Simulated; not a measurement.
**CHN (singlet): wB97M-V, B2PLYP over a scan of the distance N1–C2, 6-31G**

Aim: run CHN (singlet) with these functionals over a scan of the distance N1–C2, and hold them against the top wave-function level at the same points.

The runs use an electronic-structure code, Gaussian basis; 6-31G, all electrons in the functionals, frozen cores in the correlation of double hybrids and RPA.

The runs, in order: wB97M-V, B2PLYP, at 0.937 Å; 1.032 Å; 1.146 Å; 1.251 Å; 1.383 Å; 1.582 Å; 1.857 Å; 2.149 Å; 2.523 Å; 3.060 Å; 3.813 Å.

27 further runs of the same task are left out: 1 for a known fault of the program, 23 that didn't finish, 3 set aside as unsound or not needed.

### 1 The system

The geometry derives from a PBE0/def2-TZVP stationary point (not a proven minimum). One bond is set to the value named and the two fragments are kept rigid.

3 atoms, charge 0, spin multiplicity 1.

Atoms are counted from 1 here; the program's logs count them from 0.

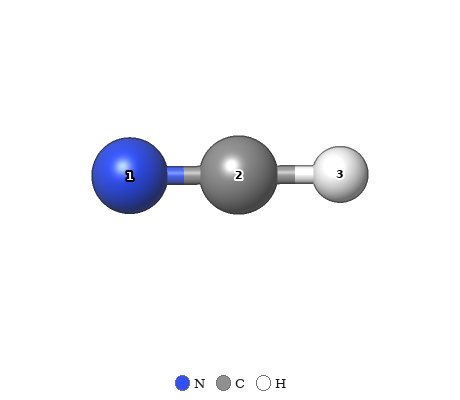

The geometry (nitrogen blue, carbon grey, hydrogen white); atoms are numbered from 1 in the order of the file.

No dispersion term is added; wB97M-V holds VV10 nonlocal correlation.

The geometry shown and the zero of energy belong to the point 1.146 Å. The yardstick, FCI, and other wave-function levels (R restricted, U unrestricted, valence and pair active spaces) come from earlier runs.

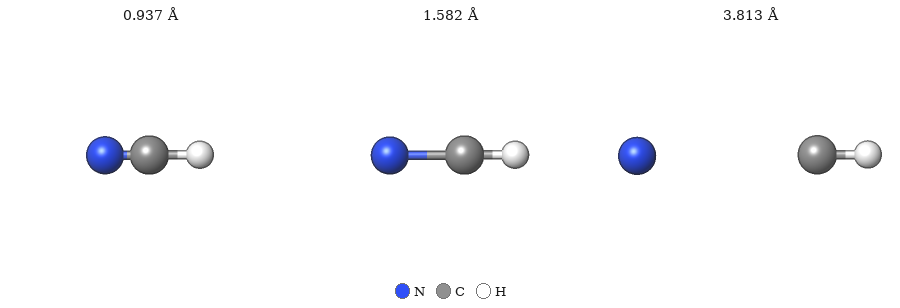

Three points of the scan; sticks are drawn by distance.

### 2 wB97M-V, 0.937 Å

File in.yaml:

```yaml
crystal:
  periodic: [false, false, false]
  atoms:
    - {symbol: N, position_ang: [0.000000, 0.000000, -0.980908]}
    - {symbol: C, position_ang: [0.000000, 0.000000, -0.043908]}
    - {symbol: H, position_ang: [0.000000, 0.000000, 1.024817]}
basis:
  gaussian: {orbitals: 6-31G}
hamiltonian: {xc: {name: wB97M-V}}
output: {orbitals: {seedname: orbitals}}
```

The run is started by

```
$ dft run in.yaml --threads 1 --pin off --events-out ev --progress --plain --max-ram 2393MiB
```

Log (excerpt; [...] marks lines left out):

```text
Functional definition: wB97M-V
  name "wB97M-V"
  cite "Mardirossian & Head-Gordon, J. Chem. Phys. 144, 214110 (2016) doi:10.1063/1.4952647"
  cite "Becke, J. Chem. Phys. 107, 8554 (1997) doi:10.1063/1.475007"
  cite "Vydrov & Van Voorhis, J. Chem. Phys. 133, 244103 (2010) doi:10.1063/1.3521275"
  # Of w^i u^j: cxij and so on, Table III.
[...]
  gx(w, u) = 1 - cx + cx01*u + cx10*w
  gss(w, u) = css00 + css04*u^4 + css10*w + css20*w^2 + css43*w^4*u^3
  gos(w, u) = cos00 + cos10*w + (cos20 + cos21*u)*w^2 + (cos60 + cos61*u)*w^6
[...]
      + integral(e_c_pw_mod_opposite_spin*gos(b97_w_opposite, b97_u_opposite)) + vv10(b, c)
291 factors; integrals over basis functions are off by at most 2.1e-4 eV
91 factors; integrals over basis functions are off by at most 3.7e-6 eV
[...]
a density is far from that of the atoms, so the factors are made again for it
313 factors; integrals over basis functions are off by at most 2.5e-5 eV
91 factors; integrals over basis functions are off by at most 1.4e-6 eV
[...]
mean field -2535.06124925 eV, -93.1617825836 hartree, gradient 5.5e-6 eV, S^2 0.000000; 0 other end points of the search recorded, 0 dependent functions left out
reference -2535.06126469 eV, -93.1617831511 hartree; 7, 7 occupied and 13, 13 virtual orbitals, 313 factors
Total energy: -2535.06126469 eV, -93.1617831511 hartree
```

Wall time 1.7 s (1 thread of Arm Neoverse V1, shared host).

### 3 wB97M-V, 1.032 Å

File in.yaml:

```yaml
crystal:
  periodic: [false, false, false]
  atoms:
    - {symbol: N, position_ang: [0.000000, 0.000000, -1.044242]}
    - {symbol: C, position_ang: [0.000000, 0.000000, -0.012242]}
    - {symbol: H, position_ang: [0.000000, 0.000000, 1.056483]}
basis:
  gaussian: {orbitals: 6-31G}
hamiltonian: {xc: {name: wB97M-V}}
output: {forces: true, orbitals: {seedname: orbitals}}
```

Launched as before.

Log (excerpt; [...] marks lines left out):

```text
Functional definition: wB97M-V
  name "wB97M-V"
  cite "Mardirossian & Head-Gordon, J. Chem. Phys. 144, 214110 (2016) doi:10.1063/1.4952647"
  cite "Becke, J. Chem. Phys. 107, 8554 (1997) doi:10.1063/1.475007"
  cite "Vydrov & Van Voorhis, J. Chem. Phys. 133, 244103 (2010) doi:10.1063/1.3521275"
  # Of w^i u^j: cxij and so on, Table III.
[...]
  gx(w, u) = 1 - cx + cx01*u + cx10*w
  gss(w, u) = css00 + css04*u^4 + css10*w + css20*w^2 + css43*w^4*u^3
  gos(w, u) = cos00 + cos10*w + (cos20 + cos21*u)*w^2 + (cos60 + cos61*u)*w^6
[...]
      + integral(e_c_pw_mod_opposite_spin*gos(b97_w_opposite, b97_u_opposite)) + vv10(b, c)
291 factors; integrals over basis functions are off by at most 2.2e-4 eV
91 factors; integrals over basis functions are off by at most 3.6e-6 eV
[...]
a density is far from that of the atoms, so the factors are made again for it
313 factors; integrals over basis functions are off by at most 2.8e-5 eV
91 factors; integrals over basis functions are off by at most 3.5e-6 eV
[...]
mean field -2538.98184922 eV, -93.3058619753 hartree, gradient 3.1e-6 eV, S^2 0.000000; 0 other end points of the search recorded, 0 dependent functions left out
[...]
reference -2538.98186482 eV, -93.3058625484 hartree; 7, 7 occupied and 13, 13 virtual orbitals, 313 factors
Total energy: -2538.98186482 eV, -93.3058625484 hartree
Atom 0 at     0.000000     0.000000    -1.044242 Å, force    -0.000000    -0.000000   -25.426949 eV/Å
Atom 1 at     0.000000     0.000000    -0.012242 Å, force    -0.000000    -0.000000    25.780283 eV/Å
Atom 2 at     0.000000     0.000000     1.056483 Å, force     0.000000     0.000000    -0.353335 eV/Å
Dipole moment:     0.000000    -0.000000     0.609694 e Å
```

Run time: 1.9 s. Hardware: 1 thread of Arm Neoverse V1, shared host.

### 4 wB97M-V, 1.146 Å

File in.yaml:

```yaml
crystal:
  periodic: [false, false, false]
  atoms:
    - {symbol: N, position_ang: [0.000000, 0.000000, 1.119979]}
    - {symbol: C, position_ang: [0.000000, 0.000000, -0.025627]}
    - {symbol: H, position_ang: [0.000000, 0.000000, -1.094352]}
basis:
  gaussian: {orbitals: 6-31G}
hamiltonian: {xc: {name: wB97M-V}}
output: {orbitals: {seedname: orbitals}}
```

Same command.

Log (excerpt; [...] marks lines left out):

```text
Functional definition: wB97M-V
  name "wB97M-V"
  cite "Mardirossian & Head-Gordon, J. Chem. Phys. 144, 214110 (2016) doi:10.1063/1.4952647"
  cite "Becke, J. Chem. Phys. 107, 8554 (1997) doi:10.1063/1.475007"
  cite "Vydrov & Van Voorhis, J. Chem. Phys. 133, 244103 (2010) doi:10.1063/1.3521275"
  # Of w^i u^j: cxij and so on, Table III.
[...]
  gx(w, u) = 1 - cx + cx01*u + cx10*w
  gss(w, u) = css00 + css04*u^4 + css10*w + css20*w^2 + css43*w^4*u^3
  gos(w, u) = cos00 + cos10*w + (cos20 + cos21*u)*w^2 + (cos60 + cos61*u)*w^6
[...]
      + integral(e_c_pw_mod_opposite_spin*gos(b97_w_opposite, b97_u_opposite)) + vv10(b, c)
291 factors; integrals over basis functions are off by at most 2.2e-4 eV
91 factors; integrals over basis functions are off by at most 4.3e-6 eV
[...]
a density is far from that of the atoms, so the factors are made again for it
314 factors; integrals over basis functions are off by at most 3.7e-5 eV
91 factors; integrals over basis functions are off by at most 2.1e-6 eV
[...]
mean field -2540.42878337 eV, -93.3590358244 hartree, gradient 6.2e-6 eV, S^2 0.000000; 0 other end points of the search recorded, 0 dependent functions left out
reference -2540.42879919 eV, -93.3590364056 hartree; 7, 7 occupied and 13, 13 virtual orbitals, 314 factors
Total energy: -2540.42879919 eV, -93.3590364056 hartree
```

Run time: 1.7 s. Hardware: 1 thread of Arm Neoverse V1, shared host.

### 5 wB97M-V, 1.251 Å

File in.yaml:

```yaml
crystal:
  periodic: [false, false, false]
  atoms:
    - {symbol: N, position_ang: [0.000000, 0.000000, 1.190242]}
    - {symbol: C, position_ang: [0.000000, 0.000000, -0.060758]}
    - {symbol: H, position_ang: [0.000000, 0.000000, -1.129483]}
basis:
  gaussian: {orbitals: 6-31G}
magnetization: {spin_polarized: true, initial_magnetization: 0}
hamiltonian: {xc: {name: wB97M-V}}
output: {forces: true, orbitals: {seedname: orbitals}}
```

Launched as before.

Log (excerpt; [...] marks lines left out):

```text
Functional definition: wB97M-V
  name "wB97M-V"
  cite "Mardirossian & Head-Gordon, J. Chem. Phys. 144, 214110 (2016) doi:10.1063/1.4952647"
  cite "Becke, J. Chem. Phys. 107, 8554 (1997) doi:10.1063/1.475007"
  cite "Vydrov & Van Voorhis, J. Chem. Phys. 133, 244103 (2010) doi:10.1063/1.3521275"
  # Of w^i u^j: cxij and so on, Table III.
[...]
  gx(w, u) = 1 - cx + cx01*u + cx10*w
  gss(w, u) = css00 + css04*u^4 + css10*w + css20*w^2 + css43*w^4*u^3
  gos(w, u) = cos00 + cos10*w + (cos20 + cos21*u)*w^2 + (cos60 + cos61*u)*w^6
[...]
      + integral(e_c_pw_mod_opposite_spin*gos(b97_w_opposite, b97_u_opposite)) + vv10(b, c)
291 factors; integrals over basis functions are off by at most 2.3e-4 eV
91 factors; integrals over basis functions are off by at most 4.7e-6 eV
[...]
a density is far from that of the atoms, so the factors are made again for it
310 factors; integrals over basis functions are off by at most 4.7e-5 eV
91 factors; integrals over basis functions are off by at most 2.1e-6 eV
[...]
mean field -2540.07290387 eV, -93.3459574938 hartree, gradient 6.4e-6 eV, S^2 0.000000; 0 other end points of the search recorded, 0 dependent functions left out
[...]
reference -2540.07291987 eV, -93.3459580820 hartree; 7, 7 occupied and 13, 13 virtual orbitals, 310 factors
Total energy: -2540.07291987 eV, -93.3459580820 hartree
Atom 0 at     0.000000     0.000000     1.190242 Å, force    -0.000000    -0.000000    -8.128724 eV/Å
Atom 1 at     0.000000     0.000000    -0.060758 Å, force     0.000000    -0.000000     8.170257 eV/Å
Atom 2 at     0.000000     0.000000    -1.129483 Å, force    -0.000000     0.000000    -0.041534 eV/Å
Dipole moment:    -0.000000     0.000000    -0.620708 e Å
```

It took 2.8 s on 1 thread of Arm Neoverse V1, shared host.

From the report: ⟨S²⟩ of the determinant 0.000 (pure singlet: 0.00).

From 1.146 Å: +0.356 eV.

### 6 wB97M-V, 1.383 Å

File in.yaml:

```yaml
crystal:
  periodic: [false, false, false]
  atoms:
    - {symbol: N, position_ang: [0.000000, 0.000000, 1.278242]}
    - {symbol: C, position_ang: [0.000000, 0.000000, -0.104758]}
    - {symbol: H, position_ang: [0.000000, 0.000000, -1.173483]}
basis:
  gaussian: {orbitals: 6-31G}
magnetization: {spin_polarized: true, initial_magnetization: 0}
hamiltonian: {xc: {name: wB97M-V}}
output: {orbitals: {seedname: orbitals}}
```

The command is unchanged.

Log (excerpt; [...] marks lines left out):

```text
Functional definition: wB97M-V
  name "wB97M-V"
  cite "Mardirossian & Head-Gordon, J. Chem. Phys. 144, 214110 (2016) doi:10.1063/1.4952647"
  cite "Becke, J. Chem. Phys. 107, 8554 (1997) doi:10.1063/1.475007"
  cite "Vydrov & Van Voorhis, J. Chem. Phys. 133, 244103 (2010) doi:10.1063/1.3521275"
  # Of w^i u^j: cxij and so on, Table III.
[...]
  gx(w, u) = 1 - cx + cx01*u + cx10*w
  gss(w, u) = css00 + css04*u^4 + css10*w + css20*w^2 + css43*w^4*u^3
  gos(w, u) = cos00 + cos10*w + (cos20 + cos21*u)*w^2 + (cos60 + cos61*u)*w^6
[...]
      + integral(e_c_pw_mod_opposite_spin*gos(b97_w_opposite, b97_u_opposite)) + vv10(b, c)
291 factors; integrals over basis functions are off by at most 2.4e-4 eV
91 factors; integrals over basis functions are off by at most 4.9e-6 eV
[...]
a density is far from that of the atoms, so the factors are made again for it
311 factors; integrals over basis functions are off by at most 4.4e-5 eV
91 factors; integrals over basis functions are off by at most 2.6e-6 eV
mean field -2538.55006167 eV, -93.2899940755 hartree, gradient 8.4e-6 eV, S^2 0.000000; 0 other end points of the search recorded, 0 dependent functions left out
reference -2538.55007791 eV, -93.2899946723 hartree; 7, 7 occupied and 13, 13 virtual orbitals, 311 factors
Total energy: -2538.55007791 eV, -93.2899946723 hartree
```

It took 2.6 s on 1 thread of Arm Neoverse V1, shared host.

From the report: ⟨S²⟩ of the determinant 0.000 (pure singlet: 0.00).

From 1.146 Å: +1.879 eV.

### 7 wB97M-V, 1.582 Å

File in.yaml:

```yaml
crystal:
  periodic: [false, false, false]
  atoms:
    - {symbol: N, position_ang: [0.000000, 0.000000, 1.410908]}
    - {symbol: C, position_ang: [0.000000, 0.000000, -0.171092]}
    - {symbol: H, position_ang: [0.000000, 0.000000, -1.239817]}
basis:
  gaussian: {orbitals: 6-31G}
magnetization: {spin_polarized: true, initial_magnetization: 0}
hamiltonian: {xc: {name: wB97M-V}}
output: {forces: true, orbitals: {seedname: orbitals}}
```

The command is unchanged.

Log (excerpt; [...] marks lines left out):

```text
Functional definition: wB97M-V
  name "wB97M-V"
  cite "Mardirossian & Head-Gordon, J. Chem. Phys. 144, 214110 (2016) doi:10.1063/1.4952647"
  cite "Becke, J. Chem. Phys. 107, 8554 (1997) doi:10.1063/1.475007"
  cite "Vydrov & Van Voorhis, J. Chem. Phys. 133, 244103 (2010) doi:10.1063/1.3521275"
  # Of w^i u^j: cxij and so on, Table III.
[...]
  gx(w, u) = 1 - cx + cx01*u + cx10*w
  gss(w, u) = css00 + css04*u^4 + css10*w + css20*w^2 + css43*w^4*u^3
  gos(w, u) = cos00 + cos10*w + (cos20 + cos21*u)*w^2 + (cos60 + cos61*u)*w^6
[...]
      + integral(e_c_pw_mod_opposite_spin*gos(b97_w_opposite, b97_u_opposite)) + vv10(b, c)
291 factors; integrals over basis functions are off by at most 2.6e-4 eV
91 factors; integrals over basis functions are off by at most 4.5e-6 eV
[...]
mean field -2535.70716734 eV, -93.1855196358 hartree, gradient 3.5e-5 eV, S^2 0.629491; 4 other end points of the search recorded, 0 dependent functions left out
[...]
reference -2535.70718382 eV, -93.1855202415 hartree; 7, 7 occupied and 13, 13 virtual orbitals, 291 factors
Total energy: -2535.70718382 eV, -93.1855202415 hartree
Atom 0 at     0.000000     0.000000     1.410908 Å, force    -0.000000     0.000000   -12.327681 eV/Å
Atom 1 at     0.000000     0.000000    -0.171092 Å, force     0.000000     0.000000    12.873199 eV/Å
Atom 2 at     0.000000     0.000000    -1.239817 Å, force    -0.000000    -0.000000    -0.545517 eV/Å
Dipole moment:     0.000000    -0.000000    -0.562951 e Å
```

It took 4.2 s on 1 thread of Arm Neoverse V1, shared host.

From the report: ⟨S²⟩ of the determinant 0.629 (pure singlet: 0.00). The determinant is far from a pure spin state, so its energy mixes those of several spin states (harmless only where they are near-degenerate, as at dissociation).

From 1.146 Å: +4.722 eV.

### 8 wB97M-V, 1.857 Å

File in.yaml:

```yaml
crystal:
  periodic: [false, false, false]
  atoms:
    - {symbol: N, position_ang: [0.000000, 0.000000, 1.594242]}
    - {symbol: C, position_ang: [0.000000, 0.000000, -0.262758]}
    - {symbol: H, position_ang: [0.000000, 0.000000, -1.331483]}
basis:
  gaussian: {orbitals: 6-31G}
magnetization: {spin_polarized: true, initial_magnetization: 0}
hamiltonian: {xc: {name: wB97M-V}}
output: {forces: true, orbitals: {seedname: orbitals}}
```

The command is unchanged.

Log (excerpt; [...] marks lines left out):

```text
Functional definition: wB97M-V
  name "wB97M-V"
  cite "Mardirossian & Head-Gordon, J. Chem. Phys. 144, 214110 (2016) doi:10.1063/1.4952647"
  cite "Becke, J. Chem. Phys. 107, 8554 (1997) doi:10.1063/1.475007"
  cite "Vydrov & Van Voorhis, J. Chem. Phys. 133, 244103 (2010) doi:10.1063/1.3521275"
  # Of w^i u^j: cxij and so on, Table III.
[...]
  gx(w, u) = 1 - cx + cx01*u + cx10*w
  gss(w, u) = css00 + css04*u^4 + css10*w + css20*w^2 + css43*w^4*u^3
  gos(w, u) = cos00 + cos10*w + (cos20 + cos21*u)*w^2 + (cos60 + cos61*u)*w^6
[...]
      + integral(e_c_pw_mod_opposite_spin*gos(b97_w_opposite, b97_u_opposite)) + vv10(b, c)
291 factors; integrals over basis functions are off by at most 2.8e-4 eV
91 factors; integrals over basis functions are off by at most 3.8e-6 eV
[...]
mean field -2533.10789822 eV, -93.0899982574 hartree, gradient 1.3e-5 eV, S^2 1.610505; 4 other end points of the search recorded, 0 dependent functions left out
[...]
reference -2533.10791511 eV, -93.0899988779 hartree; 7, 7 occupied and 13, 13 virtual orbitals, 291 factors
Total energy: -2533.10791511 eV, -93.0899988779 hartree
Atom 0 at     0.000000     0.000000     1.594242 Å, force    -0.000000    -0.000000    -7.179238 eV/Å
Atom 1 at     0.000000     0.000000    -0.262758 Å, force     0.000000    -0.000000     7.902509 eV/Å
Atom 2 at     0.000000     0.000000    -1.331483 Å, force    -0.000000     0.000000    -0.723271 eV/Å
Dipole moment:     0.000000    -0.000000    -0.363311 e Å
```

Run time: 5.5 s. Hardware: 1 thread of Arm Neoverse V1, shared host.

From the report: ⟨S²⟩ of the determinant 1.611 (pure singlet: 0.00). The determinant is far from a pure spin state, so its energy mixes those of several spin states (harmless only where they are near-degenerate, as at dissociation).

From 1.146 Å: +7.321 eV.

### 9 wB97M-V, 2.149 Å

File in.yaml:

```yaml
crystal:
  periodic: [false, false, false]
  atoms:
    - {symbol: N, position_ang: [0.000000, 0.000000, 1.788908]}
    - {symbol: C, position_ang: [0.000000, 0.000000, -0.360092]}
    - {symbol: H, position_ang: [0.000000, 0.000000, -1.428817]}
basis:
  gaussian: {orbitals: 6-31G}
magnetization: {spin_polarized: true, initial_magnetization: 0}
hamiltonian: {xc: {name: wB97M-V}}
output: {orbitals: {seedname: orbitals}}
```

Launched as before.

Log (excerpt; [...] marks lines left out):

```text
Functional definition: wB97M-V
  name "wB97M-V"
  cite "Mardirossian & Head-Gordon, J. Chem. Phys. 144, 214110 (2016) doi:10.1063/1.4952647"
  cite "Becke, J. Chem. Phys. 107, 8554 (1997) doi:10.1063/1.475007"
  cite "Vydrov & Van Voorhis, J. Chem. Phys. 133, 244103 (2010) doi:10.1063/1.3521275"
  # Of w^i u^j: cxij and so on, Table III.
[...]
  gx(w, u) = 1 - cx + cx01*u + cx10*w
  gss(w, u) = css00 + css04*u^4 + css10*w + css20*w^2 + css43*w^4*u^3
  gos(w, u) = cos00 + cos10*w + (cos20 + cos21*u)*w^2 + (cos60 + cos61*u)*w^6
[...]
      + integral(e_c_pw_mod_opposite_spin*gos(b97_w_opposite, b97_u_opposite)) + vv10(b, c)
291 factors; integrals over basis functions are off by at most 2.8e-4 eV
91 factors; integrals over basis functions are off by at most 3.5e-6 eV
[...]
mean field -2531.56890323 eV, -93.0334412347 hartree, gradient 1.5e-5 eV, S^2 2.290060; 2 other end points of the search recorded, 0 dependent functions left out
reference -2531.56892047 eV, -93.0334418683 hartree; 7, 7 occupied and 13, 13 virtual orbitals, 291 factors
Total energy: -2531.56892047 eV, -93.0334418683 hartree
```

It took 3.6 s on 1 thread of Arm Neoverse V1, shared host.

From the report: ⟨S²⟩ of the determinant 2.290 (pure singlet: 0.00). The determinant is far from a pure spin state, so its energy mixes those of several spin states (harmless only where they are near-degenerate, as at dissociation).

From 1.146 Å: +8.860 eV.

### 10 wB97M-V, 2.523 Å

File in.yaml:

```yaml
crystal:
  periodic: [false, false, false]
  atoms:
    - {symbol: N, position_ang: [0.000000, 0.000000, 2.038242]}
    - {symbol: C, position_ang: [0.000000, 0.000000, -0.484758]}
    - {symbol: H, position_ang: [0.000000, 0.000000, -1.553483]}
basis:
  gaussian: {orbitals: 6-31G}
magnetization: {spin_polarized: true, initial_magnetization: 0}
hamiltonian: {xc: {name: wB97M-V}}
output: {forces: true, orbitals: {seedname: orbitals}}
```

The command is unchanged.

Log (excerpt; [...] marks lines left out):

```text
Functional definition: wB97M-V
  name "wB97M-V"
  cite "Mardirossian & Head-Gordon, J. Chem. Phys. 144, 214110 (2016) doi:10.1063/1.4952647"
  cite "Becke, J. Chem. Phys. 107, 8554 (1997) doi:10.1063/1.475007"
  cite "Vydrov & Van Voorhis, J. Chem. Phys. 133, 244103 (2010) doi:10.1063/1.3521275"
  # Of w^i u^j: cxij and so on, Table III.
[...]
  gx(w, u) = 1 - cx + cx01*u + cx10*w
  gss(w, u) = css00 + css04*u^4 + css10*w + css20*w^2 + css43*w^4*u^3
  gos(w, u) = cos00 + cos10*w + (cos20 + cos21*u)*w^2 + (cos60 + cos61*u)*w^6
[...]
      + integral(e_c_pw_mod_opposite_spin*gos(b97_w_opposite, b97_u_opposite)) + vv10(b, c)
291 factors; integrals over basis functions are off by at most 3.0e-4 eV
91 factors; integrals over basis functions are off by at most 3.1e-6 eV
[...]
mean field -2530.79705969 eV, -93.0050765076 hartree, gradient 6.4e-6 eV, S^2 2.778738; 2 other end points of the search recorded, 0 dependent functions left out
[...]
reference -2530.79707751 eV, -93.0050771626 hartree; 7, 7 occupied and 13, 13 virtual orbitals, 291 factors
Total energy: -2530.79707751 eV, -93.0050771626 hartree
Atom 0 at     0.000000     0.000000     2.038242 Å, force    -0.000000     0.000000    -1.070659 eV/Å
Atom 1 at     0.000000     0.000000    -0.484758 Å, force    -0.000000    -0.000000     2.002919 eV/Å
Atom 2 at     0.000000     0.000000    -1.553483 Å, force     0.000000     0.000000    -0.932260 eV/Å
Dipole moment:     0.000000     0.000000    -0.134652 e Å
```

Run time: 6 s. Hardware: 1 thread of Arm Neoverse V1, shared host.

From the report: ⟨S²⟩ of the determinant 2.779 (pure singlet: 0.00). The determinant is far from a pure spin state, so its energy mixes those of several spin states (harmless only where they are near-degenerate, as at dissociation).

From 1.146 Å: +9.632 eV.

### 11 wB97M-V, 3.060 Å

File in.yaml:

```yaml
crystal:
  periodic: [false, false, false]
  atoms:
    - {symbol: N, position_ang: [0.000000, 0.000000, 2.396242]}
    - {symbol: C, position_ang: [0.000000, 0.000000, -0.663758]}
    - {symbol: H, position_ang: [0.000000, 0.000000, -1.732483]}
basis:
  gaussian: {orbitals: 6-31G}
magnetization: {spin_polarized: true, initial_magnetization: 0}
hamiltonian: {xc: {name: wB97M-V}}
output: {orbitals: {seedname: orbitals}}
```

Same command.

Log (excerpt; [...] marks lines left out):

```text
Functional definition: wB97M-V
  name "wB97M-V"
  cite "Mardirossian & Head-Gordon, J. Chem. Phys. 144, 214110 (2016) doi:10.1063/1.4952647"
  cite "Becke, J. Chem. Phys. 107, 8554 (1997) doi:10.1063/1.475007"
  cite "Vydrov & Van Voorhis, J. Chem. Phys. 133, 244103 (2010) doi:10.1063/1.3521275"
  # Of w^i u^j: cxij and so on, Table III.
[...]
  gx(w, u) = 1 - cx + cx01*u + cx10*w
  gss(w, u) = css00 + css04*u^4 + css10*w + css20*w^2 + css43*w^4*u^3
  gos(w, u) = cos00 + cos10*w + (cos20 + cos21*u)*w^2 + (cos60 + cos61*u)*w^6
[...]
      + integral(e_c_pw_mod_opposite_spin*gos(b97_w_opposite, b97_u_opposite)) + vv10(b, c)
291 factors; integrals over basis functions are off by at most 3.1e-4 eV
91 factors; integrals over basis functions are off by at most 4.2e-6 eV
[...]
mean field -2530.51346152 eV, -92.9946544671 hartree, gradient 8.6e-6 eV, S^2 2.964576; 2 other end points of the search recorded, 0 dependent functions left out
reference -2530.51348003 eV, -92.9946551474 hartree; 7, 7 occupied and 13, 13 virtual orbitals, 291 factors
Total energy: -2530.51348003 eV, -92.9946551474 hartree
```

Run time: 13 s. Hardware: 1 thread of Arm Neoverse V1, shared host.

From the report: ⟨S²⟩ of the determinant 2.965 (pure singlet: 0.00). The determinant is far from a pure spin state, so its energy mixes those of several spin states (harmless only where they are near-degenerate, as at dissociation).

From 1.146 Å: +9.915 eV.

(Continued in part 2 of 2.)
